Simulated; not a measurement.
# VOF2: the spin model worked by hand

Task: from a short table of exchange couplings for VOF2, derive the molecular field and what follows from it.

Calculated with an electronic-structure code; PBE with U = 3.2 eV on V d; plane-wave spin-polarised DFT, collinear, default PAW files, exchange couplings from one run's states.

## Step 1: Starting point

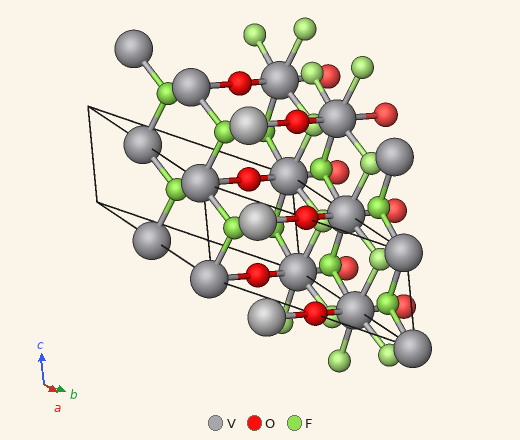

Start, viewed slightly off an axis; vanadium grey, oxygen red, fluorine green. 1×1×2 cells are drawn. Some periodic images of atoms are drawn too.

## Step 2: Given

The input, input.yaml:

```yaml
crystal:
  lattice:
    - [10.115462358, -3.7318661154, 0.0]
    - [10.115462358, 0.0, 0.0]
    - [-0.9037214235, 0.0, 2.9498066223]
  atoms:
    - { symbol: V, position: [0.5311365, 0.9688635, 0.0], spin: 0.8 }
    - { symbol: V, position: [0.0311365, 0.9688635, 0.0], spin: -0.8 }
    - { symbol: O, position: [0.9817535, 0.5182465, 0.0] }
    - { symbol: O, position: [0.4817535, 0.5182465, 0.0] }
    - { symbol: F, position: [0.977271, 0.89373875, 0.37618525] }
    - { symbol: F, position: [0.477271, 0.89373875, 0.37618525] }
    - { symbol: F, position: [0.977271, 0.15171925, 0.62381475] }
    - { symbol: F, position: [0.477271, 0.15171925, 0.62381475] }
magnetization:
  spin_polarized: true
kpoints:
  mp_grid: { grid: [4, 8, 10] }
  band_path:
    path:
      - [0.0, 0.0, 0.0]
      - [-0.5, 0.0, 0.0]
      - [-1.0, -0.5, 0.0]
      - [-0.5, -0.5, 0.0]
      - [0.0, 0.0, 0.0]
      - [0.0, 0.0, -0.5]
      - [-0.5, 0.0, -0.5]
    npoints: 11
hamiltonian:
  xc: pbe
  hubbard:
    sites: [{ species: V, l: d, u_eff: 3.2, starting_ns: occupation_matrices }]
scf:
  occupations: { method: fermi_dirac, width: 0.1 }
  lower_state_search: "off"
output:
  write_bands: true
  eigenstates:
    nscf_kmesh: { grid: [4, 8, 10] }
    top_band: c66
    exchange_couplings: { magnetic: [{ species: V }] }
checkpoint:
  read: ground.run
```

The run is started by

```bash
dft run input.yaml --threads 2 --pin off --max-ram 5120MiB --backend cpu --events-out ev --progress --plain --runs-dir out
```

Numbers of over 12 decimals in the logs are rounded to 6 here.

What it wrote:

```text
[...]
k-point 0 ↑: bands = [... 29 lower, 1.3585, 1.8654, 1.9685, 2.3748, 4.6901, 4.8896, 5.6324, 5.7842, ... 5 higher]
  k-point 1 ↑: bands = [... 29 lower, 1.3877, 1.7547, 1.8792, 2.3516, 4.6924, 4.8517, 5.6088, 5.7450, ... 5 higher]
  k-point 2 ↑: bands = [... 29 lower, 1.4568, 1.4949, 1.6505, 2.2966, 4.7159, 4.7643, 5.6054, 5.6534, ... 5 higher]
  k-point 105 ↓: bands = [... 29 lower, 1.0397, 1.4981, 1.5955, 1.9085, 4.6121, 4.8343, 5.4774, 5.7455, ... 5 higher]
Occupation matrices written to <dir>
[key lines of the parts left out:]
SCF converged after 12 iterations
Magnetization: 0.0000 μB (33.0000 up, 33.0000 down)
Free energy (F): -10192.912796 eV
Fermi energy:    3.557701 eV
```

Elapsed: 28 min, on 2 threads of Arm Neoverse V2, shared host; peak memory 2.3 GiB; 55 min of CPU time.

This run about the antiferromagnetic state, at constrained moments, gave the couplings below. The convention is E = −Σ J_ij e_i·e_j over ordered pairs of unit vectors, so every pair counts twice and J > 0 favours parallel moments. The V atoms that carry the moments see the same couplings, so one of them stands for all; s is +1 for neighbours whose moment is parallel in this state and −1 for opposed ones.

| distance (Å) | neighbours z | s | J (meV) |
| --- | --- | --- | --- |
| 3.09 | 2 | +1 | 2.04 |
| 3.73 | 2 | +1 | 0.347 |
| 4.84 | 4 | +1 | 0.0777 |

Shells beyond 4.84 Å are left out: from this cut on the running sum stays, over the next shells, within 2.5 % of the sum out to 11.9 Å, so closeness to the program's value is partly built in; the exercise shows the formula.

## Step 3: Mean-field temperature

In mean field each spin sees h = 2 J₀ m along its own direction, with J₀ = Σ z s J (the 2 comes from counting each pair twice). For classical unit spins m = coth x − 1/x with x = h/k_BT, which is x/3 for small x, so order sets in at k_BT = 2 J₀/3.

| distance (Å) | z × s × J | term (meV) | running J₀ (meV) | 2 J₀/3k_B (K) |
| --- | --- | --- | --- | --- |
| 3.09 | 2 × (+1) × (2.04) | 4.08 | 4.08 | 31.6 |
| 3.73 | 2 × (+1) × (0.347) | 0.694 | 4.77 | 36.9 |
| 4.84 | 4 × (+1) × (0.0777) | 0.311 | 5.08 | 39.3 |

With k_B = 0.08617 meV/K: T = 2 × 5.085 / (3 × 0.08617) = 39.3 K. The program, summing all shells, gives 39.3 K.

## Step 4: A check against total energies

The energy of a collinear order is −Σ z s J a spin, with the signs s of that order. Summed by program over every pair out to 11.9 Å, against the free energies of self-consistent runs at a smearing of 0.1 eV (meV a magnetic atom, above «antiferro q=(1/2,1/2,0) +−»; q in fractions of the reciprocal vectors of the smallest cell):

| typed order | from the couplings | self-consistent | largest moment (μB) |
| --- | --- | --- | --- |
| ferro + | 0.0455 | 0.0689 | 0.80 |
| antiferro q=(1/2,1/2,1/2) +− | 8.84 | 6.92 | 0.79 |
| antiferro q=(0,0,1/2) +− | 8.83 | 6.99 | 0.79 |
| antiferro q=(0,1/2,1/2) +− | 9.56 | 7.39 | 0.79 |

## Step 5: What came out

```json
{"J₀ from the table": "5.08 meV", "mean-field temperature by hand": "39.3 K", "mean-field temperature of the program": "39.3 K"}
```

What this shows: The table gives J₀ = 5.08 meV and a mean-field temperature of 39.3 K, 0.094 % from the program's value. Summed by distance, the neighbours at 3.09 Å support the order most, with 4.08 meV. The couplings miss the energies of the other orders by up to 34 %; leaving out the last 1 Å of pairs moves the sums by under 0.01 meV. Couplings as large as those listed do not join the spins in all three directions, so the real order hangs on weaker ones, and an isotropic model of layers or chains alone would not order above 0 K. Fluctuations lower the estimate: 13.1 K by Tyablikov, against 39.3 K in mean field.

To bear in mind: This exercise is set only for crystals whose listed pairs give the program's mean-field value within 4 %, so that agreement is no test of the method. Temperatures are for classical spins of fixed length. The cell is a computed entry of a database, at its computed volume; whether it is the phase that this substance takes at low temperature was not checked, so the results belong to this structure alone. Left out of this account: 1 Monte Carlo run that failed a check (kept pairs that miss the full mean field or do not join the spins in all directions, a cold end out of equilibrium, or a doubtful anisotropy). The program's own search for lower states was off in the run that this rests on.

[Logs and program files are shortened in this print: banners, set-up blocks, solver, clock and traceback lines can be left out without a mark of their own.]

[Logs are printed without paths, hosts, clocks, repeated set-up lines and the standing remarks that a program may print on its own settings, such as how far it seeks lower states.]

[Hosts, paths, dates, database ids (printed as entryN), source tags and the programs' standing remarks are cut or masked in the printed files.]

[Where a cell is said to come from a database of computed structures, the database is the Materials Project.]
